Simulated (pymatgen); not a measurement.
# Simulated X-ray powder pattern of CrCl₃

CrCl₃ is trigonal, space group R3̄ (No. 148). This is a computed pattern, not a measured one: kinematic X-ray intensities for Cu Kα₁ radiation (1.5406 Å) from 5° to 45°, with a B factor of 1.0 Å² and neutral spherical atoms. Lines under 1 % of the strongest are left out.

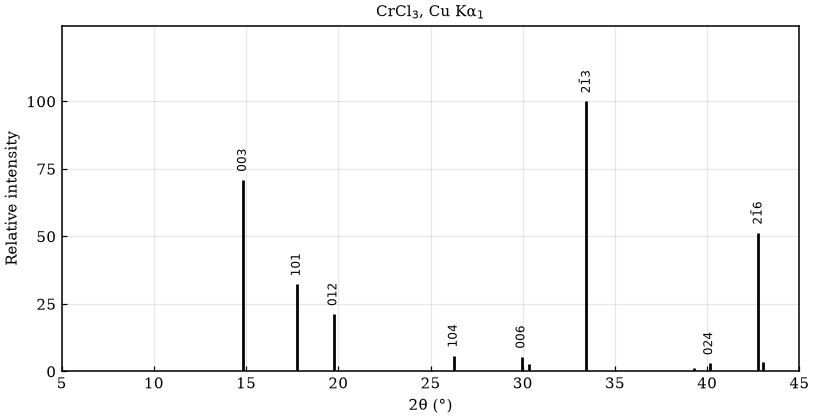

**What d belongs to the highest line, at 2θ = 33.43°?** d = λ / (2 sin θ) = 1.5406 / (2 × sin 16.715°) = 2.678 Å; the planes are (21̄3).

**Where would the line at 14.85° stand with Mo Kα radiation (0.71073 Å)?** The spacing stays at 5.962 Å, so sin θ = 0.71073 / (2 × 5.962) = 0.0596 and 2θ = 6.8°.

Measured cost: 1.3 s on 1 thread of Arm Neoverse V2, shared host (pymatgen, X-ray powder pattern, CrCl3).
